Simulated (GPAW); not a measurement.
# Momentum dependence of losses in Te

Tellurium (Te), trigonal, space group P3₁21 (No. 152), a = 4.454 Å and c = 5.924 Å. GPAW computed the loss function with PBE in the random-phase approximation, with local fields, on 6 × 6 × 4 k-points and with Lorentzian lines of 0.40 eV full width. Each curve belongs to one momentum that the fast electron hands over, and is widened by a Gaussian of 0.8 eV, much as a spectrometer would do.

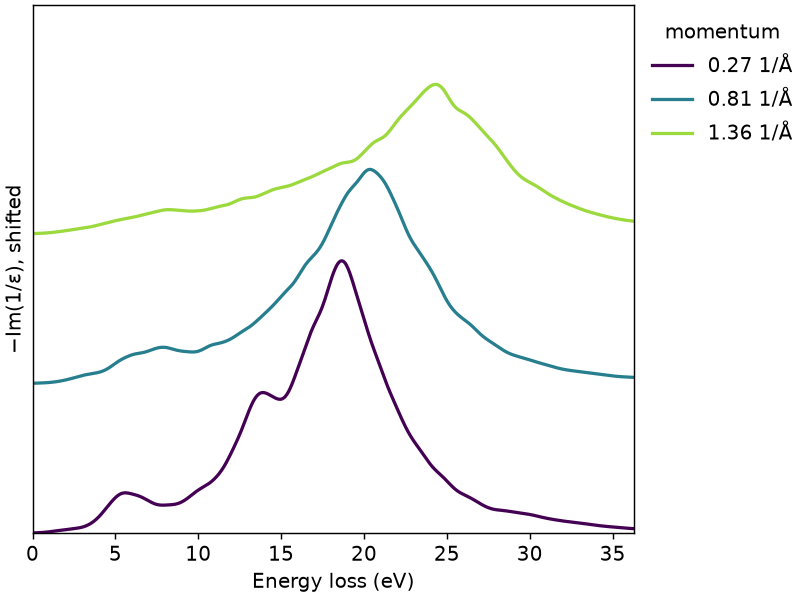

| momentum (1/Å) | highest point (eV) | its height |
| --- | --- | --- |
| 0.27 | 18.7 | 2.37 |
| 0.81 | 20.4 | 1.86 |
| 1.36 | 24.3 | 1.30 |

The highest point moves up with momentum, from 18.7 to 24.3 eV. Such a step can come from weight that passes from one maximum to another, rather than from one excitation that shifts. All momenta lie at a right angle to the main axis.

The run also holds a curve at 1.90 1/Å, not shown here: the loss there is too flat to have a clear peak. Small ripples in the curves can come from the mesh.

The run (GPAW, whole script, PBE, Te, 3 atoms, k-mesh 6×6×4, cutoff 450 eV, screening cutoff 50 eV) took 53 s on 4 MPI ranks of Intel Xeon Platinum 8375C at 2.90GHz (Ice Lake), shared host.
